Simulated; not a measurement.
# SiO2: interstitial Cu, part 3 of 4

Aim: put interstitial Cu into a supercell of SiO2, relax it, and see where its spin, its levels and any extra charge sit.

DFT PBE, scalar-relativistic, plane waves, PAW. The steps go on from the part before.

**4. The neutral defect**

Contents of input.yaml:

```yaml
crystal:
  lattice:
    - [10.217, 0.0, 0.0]
    - [0.0, 7.9579, 0.0]
    - [0.0, 0.0, 9.913]
  atoms:
    - { symbol: Si, position: [0.1011366247, 0.3564240796, 0.2491625093] }
    - { symbol: Si, position: [0.6016528597, 0.8558464236, -0.000511174] }
    - { symbol: Si, position: [0.1009861699, 0.3556315206, 0.7493927574], spin: 0.2 }
    - { symbol: Si, position: [0.6012007411, 0.8563161449, 0.4992924398] }
    - { symbol: Si, position: [0.3953324682, 0.1399401472, 0.0002127439] }
    - { symbol: Si, position: [0.3954320642, 0.1396964991, 0.4988565694] }
    - { symbol: Si, position: [0.8959125039, 0.6406989988, 0.2496569028] }
    - { symbol: Si, position: [0.8952122082, 0.6396326317, 0.748998854] }
    - { symbol: Si, position: [0.3961140425, 0.3562671513, 0.249270061] }
    - { symbol: Si, position: [0.8954000732, 0.8559112563, -0.0004040101] }
    - { symbol: Si, position: [0.3956020754, 0.3560723382, 0.749355573] }
    - { symbol: Si, position: [0.895642061, 0.856370744, 0.4994299929] }
    - { symbol: Si, position: [0.101646451, 0.1399515802, 0.0002187795] }
    - { symbol: Si, position: [0.1013192107, 0.1398104397, 0.498748042] }
    - { symbol: Si, position: [0.6013348522, 0.6405353587, 0.2495477532] }
    - { symbol: Si, position: [0.6015078091, 0.6398321335, 0.7488273013] }
    - { symbol: O, position: [0.0784673792, 0.1894809245, 0.3414834029] }
    - { symbol: O, position: [0.5792483113, 0.6889307118, 0.0918530047] }
    - { symbol: O, position: [0.0823200526, 0.188824078, 0.8420447948] }
    - { symbol: O, position: [0.5792451173, 0.6889591854, 0.5913774609] }
    - { symbol: O, position: [0.418814921, 0.307394771, 0.0917471116] }
    - { symbol: O, position: [0.415622676, 0.3068444601, 0.5918951849] }
    - { symbol: O, position: [0.9181641741, 0.8078068456, 0.3418536119] }
    - { symbol: O, position: [0.9158921226, 0.8063876146, 0.8418714051] }
    - { symbol: O, position: [0.4184892195, 0.1893091562, 0.3416414929] }
    - { symbol: O, position: [0.9179559649, 0.6890911132, 0.0919629047] }
    - { symbol: O, position: [0.4145261133, 0.1894949717, 0.8422031458] }
    - { symbol: O, position: [0.9177160994, 0.689168996, 0.5916219876] }
    - { symbol: O, position: [0.078461202, 0.3076521361, 0.0915874316] }
    - { symbol: O, position: [0.0810661211, 0.3069389713, 0.5917487478] }
    - { symbol: O, position: [0.5789328857, 0.8076740945, 0.3416832037] }
    - { symbol: O, position: [0.5814545336, 0.8067417532, 0.841667677] }
    - { symbol: O, position: [0.248653056, 0.4291082145, 0.2717234985] }
    - { symbol: O, position: [0.748507311, 0.9299817263, 0.0234627102] }
    - { symbol: O, position: [0.248179616, 0.4345888859, 0.7724280698], spin: 0.2 }
    - { symbol: O, position: [0.7483940609, 0.9298266086, 0.5220953969] }
    - { symbol: O, position: [0.2484843938, 0.0671453595, 0.0261558724] }
    - { symbol: O, position: [0.2483696975, 0.0652141123, 0.5200100709] }
    - { symbol: O, position: [0.7486529133, 0.5673690782, 0.2726702033] }
    - { symbol: O, position: [0.7483167243, 0.5646908576, 0.7707525648] }
    - { symbol: O, position: [0.4987322699, -0.0018958681, 0.0440743581] }
    - { symbol: O, position: [-0.0010797179, 0.4988992762, 0.2951358107] }
    - { symbol: O, position: [0.4988671579, -0.0011364638, 0.5449707428] }
    - { symbol: O, position: [-0.0032436827, 0.495731468, 0.7949006066], spin: 0.2 }
    - { symbol: O, position: [-0.0020071223, -0.0014769966, 0.0443166249] }
    - { symbol: O, position: [-0.0021864445, -0.0008342314, 0.5450843116] }
    - { symbol: O, position: [0.4987635863, 0.4982703114, 0.2951713855] }
    - { symbol: O, position: [0.4992177175, 0.496901758, 0.7949667613] }
    - { symbol: Cu, position: [0.2467751738, 0.7481821597, 0.7696958181], spin: 0.26 }
magnetization:
  spin_polarized: true
basis:
  ecutwfc: 420
  fft_grid_basis: typed
kpoints:
  mp_grid: { grid: [1, 2, 1] }
hamiltonian:
  xc: pbe
  pseudopotentials: { kind: paw }
scf:
  occupations: { method: gaussian, width: 0.05 }
output:
  forces: true
  stress: false
  eigenvalues: true
  bader: true
  write_density: true
  volumetric_format: npy
  populations: true
```

Started as:

```
$ dft run input.yaml --threads 4 --pin off --max-ram 10240MiB --backend cpu --events-out ev --progress --plain --runs-dir out
```

The program printed:

```text
Warning: RAYON_NUM_THREADS=4 ignored (pool sized by the plan → 4); use --threads N
Engine: dft, aarch64-unknown-linux-gnu
Pseudopotentials: kind: paw
Pseudopotential: Si, paw, valence charge 4, recommended cutoff 420 eV (normal), Si.paw
Pseudopotential: O, paw, valence charge 6, recommended cutoff 420 eV (normal), O.paw
Pseudopotential: Cu, paw, valence charge 19, recommended cutoff 420 eV (normal), Cu.paw
Functional definition: PBE
  parameter kappa = 0.804
  parameter beta = 0.06672455060314922
  exchange = pbe_x(kappa = kappa, mu = beta*pi^2/3)
  correlation = pbe_c(beta = beta)
Crystal: 49 atoms, lattice volume = 805.985 Å³
Basis set: ecut = 420 eV, 15793 PW (Γ), exchange–correlation on 144×108×144 points (8 copies of the dense FFT grid, shifted against one another)
Bands: 187, of which v1, the nominal top of the filled ones, is band 138 counted from 1 (137 counted from 0)
Symmetry: 1 space group operations
Space group: P1 (ITA 1), of the structure as read, at distance tolerance 9.3e-5 Å
Magnetic group: BNS 1.1 (UNI 1), of the structure as read, at distance tolerance 9.3e-5 Å
k-points: 2
Non-local potential: Si, projectors of the file, l = 0: 2, l = 1: 2, l = 2: 2
Non-local potential: O, projectors of the file, l = 0: 2, l = 1: 2, l = 2: 1
Non-local potential: Cu, projectors of the file, l = 0: 3, l = 1: 2, l = 2: 3, l = 3: 1
PAW form: soft (Blöchl's): semilocal exchange-correlation on the pseudo side does not see the compensation charge
PAW one-centre angular grid: Si, 110 points (default); XC on 64 Gauss nodes
PAW one-centre angular grid: O, 110 points (default); XC on 64 Gauss nodes
PAW one-centre angular grid: Cu, 590 points (default); XC on 64 Gauss nodes
Initial density: superposition of atomic densities (chi_scale 0.1, normalization cell, long waves kept (reshape's long-wave potential 0.80 eV rms))
Starting moments: Σ|m| = 0.86 μB on 4 of 49 sites
Initial wavefunctions: pseudopotential atomic-orbital guess
Functional: x = pbe(κ = 0.804, μ = 0.2195149727645171), c = pbe(β = 0.06672455060314922)
SCF iter   1: F=—  HF=-35039.652785 eV  |F-HF|=—  |Δ(HF+E_count)|=         —  Δρ=6.26e-2 (↑5.80e-2 ↓6.26e-2)  dr2=1.07e2  dr2_m=2.02e-1  M=0.711 μB ∫|m|=0.758 μB  β_m=0.30  ethr=3.10e-3  ⟨swp⟩=6.0  Hψ=3346  notcnv=0  defer=68
preconditioner: auto → Resta (q_TF=auto, 2.281 Å⁻¹)  ε∞=2.5  [insulator: Δε(μ)=0.055 eV  Ē_g=17.387 eV  σ=0.050 eV  W_gap=0.56  n_scr=160 (ndim 8)  ℏωp=21.4 eV  f_vac=0.217  D(μ)=12.18/eV (n_scr^D=64)  ε∞_Penn≈2.5]
spin=Collinear: Resta preconditioning applied to the charge; magnetization (m = ρ↑ − ρ↓) channel mixes plain (no charge-response kernel on spin).
SCF iter   2: F=—  HF=-35012.301819 eV  |F-HF|=—  |Δ(HF+E_count)|=    2.74e1  Δρ=2.71e-2 (↑2.51e-2 ↓2.71e-2)  dr2=2.28e1  dr2_m=1.29e-1  M=0.997 μB ∫|m|=1.028 μB  β_m=0.30  ethr=3.10e-3  ⟨swp⟩=3.0  Hψ=1677  notcnv=0  defer=180
SCF iter   3: F=—  HF=-35006.700334 eV  |F-HF|=—  |Δ(HF+E_count)|=    5.60e0  Δρ=1.48e-2 (↑1.48e-2 ↓1.36e-2)  dr2=3.56e0  dr2_m=7.57e-2  M=1.000 μB ∫|m|=1.028 μB  β_m=0.30  ethr=3.10e-3  ⟨swp⟩=3.0  Hψ=1365  notcnv=0  defer=172
SCF iter   4: F=—  HF=-35006.385163 eV  |F-HF|=—  |Δ(HF+E_count)|=   3.15e-1  Δρ=5.12e-3 (↑2.40e-3 ↓5.12e-3)  dr2=2.64e-1  dr2_m=4.38e-2  M=1.000 μB ∫|m|=1.034 μB  β_m=0.30  ethr=1.29e-3  ⟨swp⟩=3.0  Hψ=1458  notcnv=0  defer=175
SCF iter   5: F=—  HF=-35006.333278 eV  |F-HF|=—  |Δ(HF+E_count)|=   5.19e-2  Δρ=6.77e-3 (↑5.72e-3 ↓6.77e-3)  dr2=8.14e-1  dr2_m=2.33e-2  M=1.000 μB ∫|m|=1.016 μB  β_m=0.30  ethr=9.58e-5  ⟨swp⟩=3.0  Hψ=1465  notcnv=0  defer=178
SCF iter   6: F=—  HF=-35006.299726 eV  |F-HF|=—  |Δ(HF+E_count)|=   3.36e-2  Δρ=4.14e-3 (↑4.14e-3 ↓3.07e-3)  dr2=2.84e-1  dr2_m=1.04e-2  M=1.000 μB ∫|m|=1.015 μB  β_m=0.30  ethr=9.58e-5  ⟨swp⟩=2.0  Hψ=893  notcnv=0  defer=178
SCF iter   7: F=—  HF=-35006.285420 eV  |F-HF|=—  |Δ(HF+E_count)|=   1.43e-2  Δρ=2.20e-3 (↑2.20e-3 ↓9.61e-4)  dr2=4.24e-2  dr2_m=7.96e-3  M=1.000 μB ∫|m|=1.018 μB  β_m=0.30  ethr=9.58e-5  ⟨swp⟩=2.0  Hψ=1136  notcnv=0  defer=178
Mixer restart at iter 7: flushing history
spin-set hold released at iteration 7 (site moments contracting): the magnetisation degrees of freedom join the quasi-Newton model from the next iteration; the mixer history was flushed
SCF iter   8: F=—  HF=-35006.284431 eV  |F-HF|=—  |Δ(HF+E_count)|=   9.90e-4  Δρ=2.00e-3 (↑6.19e-4 ↓2.00e-3)  dr2=1.35e-2  dr2_m=9.89e-3  M=1.000 μB ∫|m|=1.033 μB  β_m=0.29  ethr=1.54e-5  ⟨swp⟩=2.2  Hψ=1432  notcnv=0  defer=175
SCF iter   9: F=—  HF=-35006.285863 eV  |F-HF|=—  |Δ(HF+E_count)|=   1.43e-3  Δρ=1.13e-3 (↑7.88e-4 ↓1.13e-3)  dr2=2.14e-3  dr2_m=6.08e-3  M=1.000 μB ∫|m|=1.033 μB  β_m=0.10  ethr=4.92e-6  ⟨swp⟩=2.0  Hψ=1125  notcnv=0  defer=175
SCF iter  10: F=—  HF=-35006.288128 eV  |F-HF|=—  |Δ(HF+E_count)|=   2.26e-3  Δρ=8.25e-4 (↑7.17e-4 ↓8.25e-4)  dr2=1.23e-3  dr2_m=3.95e-3  M=1.000 μB ∫|m|=1.036 μB  β_m=0.40  ethr=7.78e-7  ⟨swp⟩=2.0  Hψ=595  notcnv=0  defer=175
SCF iter  11: F=—  HF=-35006.291914 eV  |F-HF|=—  |Δ(HF+E_count)|=   3.79e-3  Δρ=9.56e-5 (↑9.56e-5 ↓4.82e-5)  dr2=1.04e-4  dr2_m=1.73e-5  M=1.000 μB ∫|m|=1.053 μB  β_m=0.61  ethr=4.48e-7  ⟨swp⟩=3.0  Hψ=1159  notcnv=0  defer=175
SCF iter  12: F=—  HF=-35006.291879 eV  |F-HF|=—  |Δ(HF+E_count)|=   3.54e-5  Δρ=5.91e-5 (↑3.54e-5 ↓5.91e-5)  dr2=4.86e-5  dr2_m=2.01e-6  M=1.000 μB ∫|m|=1.055 μB  β_m=0.80  ethr=3.79e-8  ⟨swp⟩=2.0  Hψ=830  notcnv=0  defer=175
SCF iter  13: F=—  HF=-35006.293268 eV  |F-HF|=—  |Δ(HF+E_count)|=   1.39e-3  Δρ=9.49e-6 (↑9.32e-6 ↓9.49e-6)  dr2=2.26e-6  dr2_m=1.68e-8  M=1.000 μB ∫|m|=1.055 μB  β_m=0.71  ethr=1.77e-8  ⟨swp⟩=2.0  Hψ=1212  notcnv=0  defer=175
SCF iter  14: F=—  HF=-35006.293267 eV  |F-HF|=—  |Δ(HF+E_count)|=   9.05e-7  Δρ=4.12e-6 (↑4.12e-6 ↓3.85e-6)  dr2=4.67e-7  dr2_m=1.01e-8  M=1.000 μB ∫|m|=1.055 μB  β_m=0.86  ethr=8.22e-10  ⟨swp⟩=2.0  Hψ=1095  notcnv=0  defer=175
SCF iter  15: F=—  HF=-35006.293267 eV  |F-HF|=—  |Δ(HF+E_count)|=   4.51e-7  Δρ=1.20e-6 (↑1.11e-6 ↓1.20e-6)  dr2=3.07e-8  dr2_m=1.30e-9  M=1.000 μB ∫|m|=1.055 μB  β_m=0.80  ethr=3.64e-11  ⟨swp⟩=14.5  Hψ=4731  notcnv=0
SCF iter  16: F=-35006.293267 eV  HF=-35006.293267 eV  |F-HF|=6.04e-9  |Δ(HF+E_count)|=   1.76e-8  Δρ=7.04e-7 (↑6.61e-7 ↓7.04e-7)  dr2=9.74e-9  dr2_m=8.72e-11  M=1.000 μB ∫|m|=1.055 μB  ethr=1.12e-11  ⟨swp⟩=4.0  Hψ=2311  notcnv=0
SCF 1 converged in 16 iterations: F = -35006.293267 eV  dr2 = 9.74e-9
SCF converged after 16 iterations
Magnetization: 1.0000 μB (138.0000 up, 137.0000 down)
Absolute magnetization: 1.0655 μB (∫|ρ↑−ρ↓|, with the PAW one-centre terms)
Spin contamination: 0.0022 ħ² per cell (⟨S²⟩ above its minimum at these occupations)
Per-site moments (μB) at R_I (Å): [(3.333163282366296e-5, 0.6630683281411576), (5.0497514453646236e-5, 0.6629155041352768), (0.000367287118768743, 0.6626450954468653), (5.2721590274946576e-5, 0.6632158176988399), (2.1064049677509844e-5, 0.6624587433010397), (8.639060448097144e-5, 0.6628083461387612), (3.337975868456376e-5, 0.6631134173978743), (-9.881570195927044e-6, 0.6644675518507551), (3.260464101237245e-5, 0.663082488394762), (5.4039026784987086e-5, 0.662984886160623), (0.0003741305315395769, 0.662719174748492), (5.4076504462183433e-5, 0.6633183458973682), (1.9145769266941174e-5, 0.6624867314988917), (8.579907438318629e-5, 0.662832168584427), (3.260200618708496e-5, 0.6631517828440556), (-6.632831065578958e-6, 0.6645173376910212), (0.0003149123363239361, 0.6703755818462225), (0.0002852923245942869, 0.6706043706460992), (0.0035151618605656844, 0.670490540867421), (0.0014756824816842054, 0.670318852636294), (0.000504292275493087, 0.6706664012602418), (0.0008410960815486934, 0.6691829807978152), (0.00011821182641365545, 0.6705277440687225), (0.004059759127201743, 0.6707102180958595), (0.0003152575790752176, 0.6702599236575422), (0.00029414142073520795, 0.6705737237596999), (0.0034412719827689453, 0.6704548689055839), (0.0015750752645105203, 0.6704999428233026), (0.0005078396487781197, 0.6707770683953609), (0.0008406037901321358, 0.6694304570655061), (0.00011587924617207293, 0.6705670661459361), (0.003747904554291733, 0.6705998229689928), (0.00019503850012436973, 0.6721877745999738), (0.0007559347636863094, 0.6722319161767002), (0.02588543959911713, 0.6788839315808336), (0.0002906448546431373, 0.6721277271302314), (0.005695152184207688, 0.6718210857162307), (0.004903628081337662, 0.6718696743570496), (9.655174274705482e-5, 0.6722929062354152), (0.0005746502102802191, 0.6720893800983604), (0.0009511264727380974, 0.6624587433010397), (0.00012419333842763152, 0.6630683281411576), (0.0015653799033709711, 0.6628083461387612), (0.004476335491789477, 0.6626450954468653), (0.000979589082748253, 0.6624867314988917), (0.0016225700710550827, 0.662832168584427), (0.0001224742431719848, 0.663082488394762), (0.004322489816332061, 0.662719174748492), (0.25960243628928603, 1.0294895074254224)]
Free energy (F): -35006.293267 eV
Harris-Foulkes:  -35006.293267 eV  (|F-HF|=6.04e-9)
Internal energy: -35006.293267 eV  (E = F + TS)
E sigma→0 (E₀):  -35006.293267 eV
Fermi energy:    4.186921 eV
--- Per-component energies (eV) ---
  E_band       = -2243.222391
  E_kinetic    = 6735.224877
  E_local      = -28420.606109  (includes V_loc(G=0)·N_el)
  E_nonlocal   = 2331.917421
  E_hartree    = 11360.607892
  E_xc         = -3353.095327
  E_vxc        = -3902.463555  (∫ρ·V_xc dr)
  E_paw        = -14978.500389  (= ΣΔE_a)
  E_vpaw       = -1708.594227  (= ΣTr[D̂ρ^β])
  E_aug_tail   = 0.083043  (compensation charges beyond the density's cutoff)
  E_ewald      = -8681.924675
  E_smearing   = -0.000000  (= −TS)
  E_closure    = 0.000000  (closes the sum)
  Σ components = -35006.293267   (vs F -35006.293267, Δ=0.00e0)
--- Forces (eV/Å), atoms counted from 1 ---
  atom   1  Si     0.01730852     0.00062904     0.00078635
  atom   2  Si     0.01119517    -0.00126891     0.00330234
  atom   3  Si    -0.00053821     0.00829388    -0.03025114
  atom   4  Si     0.00579311    -0.00217005    -0.00135431
  atom   5  Si    -0.01326832    -0.00523284     0.00729076
  atom   6  Si    -0.01154258    -0.01315403    -0.00575395
  atom   7  Si    -0.00655006     0.00131598    -0.00130398
  atom   8  Si    -0.00013845     0.00782389    -0.01295394
  atom   9  Si    -0.01109807    -0.00794464     0.00093986
  atom  10  Si    -0.00957644     0.00289088     0.00225059
  atom  11  Si    -0.02509011     0.01349626     0.00334455
  atom  12  Si    -0.00038365     0.01151595     0.00300532
  atom  13  Si     0.00944627    -0.00764646     0.00196045
  atom  14  Si     0.01422771    -0.01475866    -0.00327293
  atom  15  Si     0.01516139    -0.00299353     0.00257869
  atom  16  Si     0.00693938     0.01477936     0.00666891
  atom  17  O     -0.00871971     0.00067655     0.00361769
  atom  18  O     -0.01183127    -0.00347041    -0.00472763
  atom  19  O      0.00508815     0.00681117     0.00333534
  atom  20  O     -0.01276805    -0.00687703    -0.00680948
  atom  21  O      0.01756320     0.00946273    -0.00691701
  atom  22  O      0.00601499     0.00249476    -0.00249335
  atom  23  O      0.00206452     0.00571299    -0.00280198
  atom  24  O     -0.00299905     0.00306646     0.00131958
  atom  25  O      0.00868934     0.00398044    -0.00015149
  atom  26  O      0.00962324    -0.00443972    -0.00042311
  atom  27  O      0.00157060    -0.00374408    -0.00648418
  atom  28  O      0.00471183    -0.01859981     0.00023976
  atom  29  O     -0.01949456     0.00952712    -0.00606504
  atom  30  O      0.00281250     0.00041181     0.01096867
  atom  31  O     -0.00754902     0.00546718    -0.00288796
  atom  32  O     -0.01094490    -0.00115672    -0.00738342
  atom  33  O      0.00021603    -0.00112077    -0.00360329
  atom  34  O     -0.00106104     0.00033796     0.00096918
  atom  35  O      0.01522534    -0.01109910    -0.00487441
  atom  36  O      0.00241131    -0.00828482    -0.00203098
  atom  37  O     -0.00117461     0.00211922     0.00680141
  atom  38  O     -0.00591833     0.00575430    -0.00630745
  atom  39  O      0.00015396    -0.00139212    -0.00535114
  atom  40  O     -0.00578869    -0.00232993    -0.00530925
  atom  41  O      0.00788779     0.00552338     0.00190590
  atom  42  O     -0.00425681    -0.00374271     0.00858851
  atom  43  O      0.00735582     0.00837115     0.01613358
  atom  44  O     -0.00783713    -0.00481922     0.02124481
  atom  45  O     -0.00118844     0.00006390    -0.00039920
  atom  46  O     -0.00831144     0.00485782     0.00568945
  atom  47  O     -0.00860623     0.00740584     0.00714710
  atom  48  O      0.01899044    -0.01615343     0.00674361
  atom  49  Cu     0.00619785    -0.00039172     0.00306826
  max |Σ_I F_I| component: 1.33e-5 eV/Å
--- Band table (eV) ---
[... 4 lines left out ...]
--- Löwdin populations: 49 sites ---
  site symbol       q [e]    m [muB]
     0     Si      2.2002     0.0007
     1     Si      2.2022     0.0016
     2     Si      2.2104     0.0024
     3     Si      2.2008     0.0009
     4     Si      2.2053     0.0035
     5     Si      2.2015     0.0017
     6     Si      2.1997     0.0005
     7     Si      2.2118     0.0035
     8     Si      2.2001     0.0007
     9     Si      2.2025     0.0017
    10     Si      2.2099     0.0024
    11     Si      2.2009     0.0009
    12     Si      2.2057     0.0036
    13     Si      2.2018     0.0017
    14     Si      2.1997     0.0005
    15     Si      2.2111     0.0034
    16      O      6.7893     0.0003
    17      O      6.7897     0.0003
    18      O      6.7860     0.0033
    19      O      6.7884     0.0015
    20      O      6.7895     0.0004
    21      O      6.7884     0.0010
    22      O      6.7896     0.0001
    23      O      6.7878     0.0039
    24      O      6.7895     0.0003
    25      O      6.7898     0.0003
    26      O      6.7863     0.0033
    27      O      6.7884     0.0016
    28      O      6.7893     0.0004
    29      O      6.7884     0.0010
    30      O      6.7896     0.0001
    31      O      6.7880     0.0036
    32      O      6.7877     0.0002
    33      O      6.7874     0.0008
    34      O      6.7948     0.0309
    35      O      6.7875     0.0003
    36      O      6.7849     0.0053
    37      O      6.7857     0.0042
    38      O      6.7879     0.0001
    39      O      6.7857     0.0005
    40      O      6.7826     0.0011
    41      O      6.7838     0.0001
    42      O      6.7828     0.0014
    43      O      6.7815     0.0047
    44      O      6.7825     0.0011
    45      O      6.7828     0.0014
    46      O      6.7837     0.0001
    47      O      6.7814     0.0046
    48     Cu     18.9541     0.8801
  spilling = 0.013097 (of n_electrons = 275.000000)
--- Bader charges: 49 sites ---
  site symbol  charge [e]  shift [e]    m [muB]
     0     Si      3.2921     0.0106     0.0001
     1     Si      3.2924     0.0106     0.0002
     2     Si      3.2893     0.0105     0.0010
     3     Si      3.2921     0.0106     0.0002
     4     Si      3.2927     0.0106     0.0003
     5     Si      3.2926     0.0106     0.0002
     6     Si      3.2921     0.0106     0.0001
     7     Si      3.2915     0.0105     0.0004
     8     Si      3.2922     0.0106     0.0001
     9     Si      3.2923     0.0106     0.0002
    10     Si      3.2893     0.0104     0.0010
    11     Si      3.2920     0.0106     0.0002
    12     Si      3.2925     0.0106     0.0003
    13     Si      3.2924     0.0106     0.0002
    14     Si      3.2920     0.0106     0.0001
    15     Si      3.2916     0.0105     0.0004
    16      O     -1.6465     0.0054     0.0009
    17      O     -1.6476     0.0054     0.0016
    18      O     -1.6505     0.0054     0.0107
    19      O     -1.6515     0.0054     0.0069
    20      O     -1.6470     0.0054     0.0015
    21      O     -1.6473     0.0054     0.0025
    22      O     -1.6466     0.0054     0.0006
    23      O     -1.6555     0.0054     0.0144
    24      O     -1.6465     0.0054     0.0009
    25      O     -1.6477     0.0054     0.0016
    26      O     -1.6506     0.0054     0.0105
    27      O     -1.6517     0.0054     0.0072
    28      O     -1.6469     0.0054     0.0015
    29      O     -1.6471     0.0054     0.0025
    30      O     -1.6466     0.0054     0.0006
    31      O     -1.6553     0.0054     0.0137
    32      O     -1.6488     0.0054     0.0014
    33      O     -1.6480     0.0055     0.0018
    34      O     -1.6505     0.0052     0.0499
    35      O     -1.6481     0.0054     0.0010
    36      O     -1.6568     0.0054     0.0184
    37      O     -1.6560     0.0054     0.0177
    38      O     -1.6479     0.0054     0.0004
    39      O     -1.6481     0.0054     0.0022
    40      O     -1.6471     0.0050     0.0039
    41      O     -1.6444     0.0049     0.0005
    42      O     -1.6478     0.0049     0.0064
    43      O     -1.6538     0.0049     0.0136
    44      O     -1.6471     0.0050     0.0040
    45      O     -1.6478     0.0049     0.0066
    46      O     -1.6443     0.0049     0.0005
    47      O     -1.6536     0.0049     0.0134
    48     Cu      0.1059     0.0002     0.7758
  estimated error of the sums over rays = 5.0e-4 e
```

Wall time 4.2 min (4 threads of Arm Neoverse N1, shared host); peak memory 2.6 GiB.

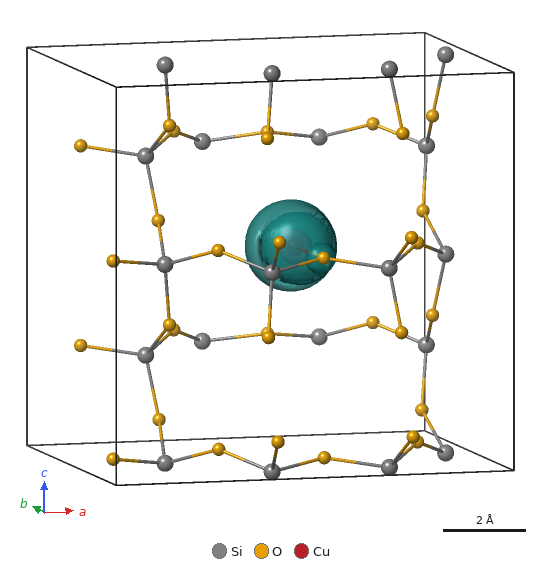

Spin density (up less down): teal surfaces at +0.04 and pink ones at −0.04 e/Å³, in the supercell (defect at the centre) seen at an oblique angle.

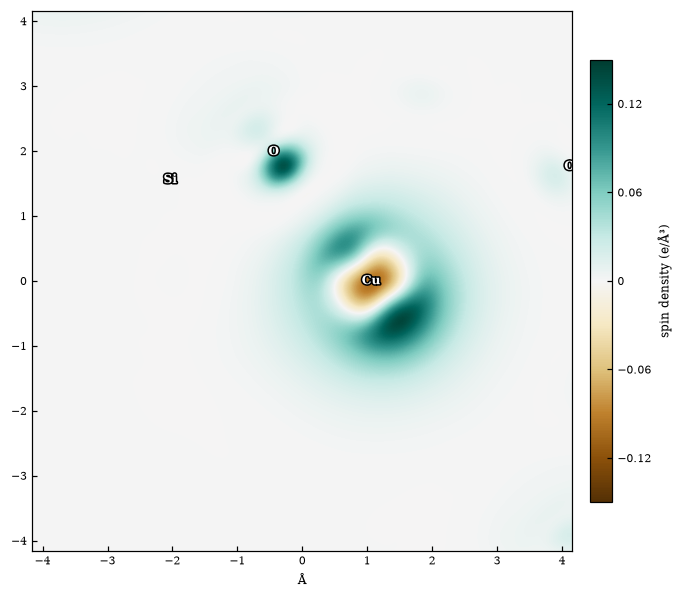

Also shown: a map on a plane through the defect site (centre) and two of its neighbours.

**What does the spin density show?**

- The supercell carries 1.0 μB.
- The unpaired spin is localised: about 85 % lies on the atoms within 3.2 Å of the site, which are 15 % of all atoms; mostly on one Cu atom 1.1 Å from the site (80 %).

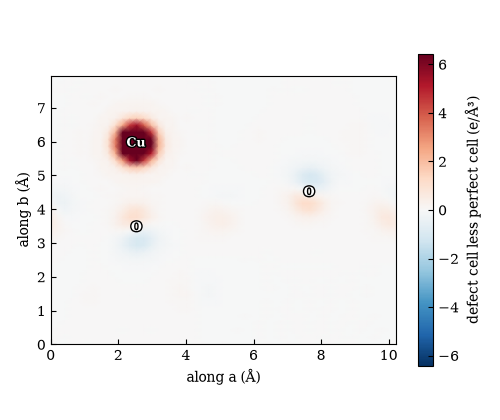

Density of the defect cell less that of the perfect one in a lattice plane of the grid's cell (edges 10.22 and 7.96 Å, at 0.770 of the third edge), which holds O and Cu; moved atoms show as pairs of gain and loss.

[end of part 3 of 4]
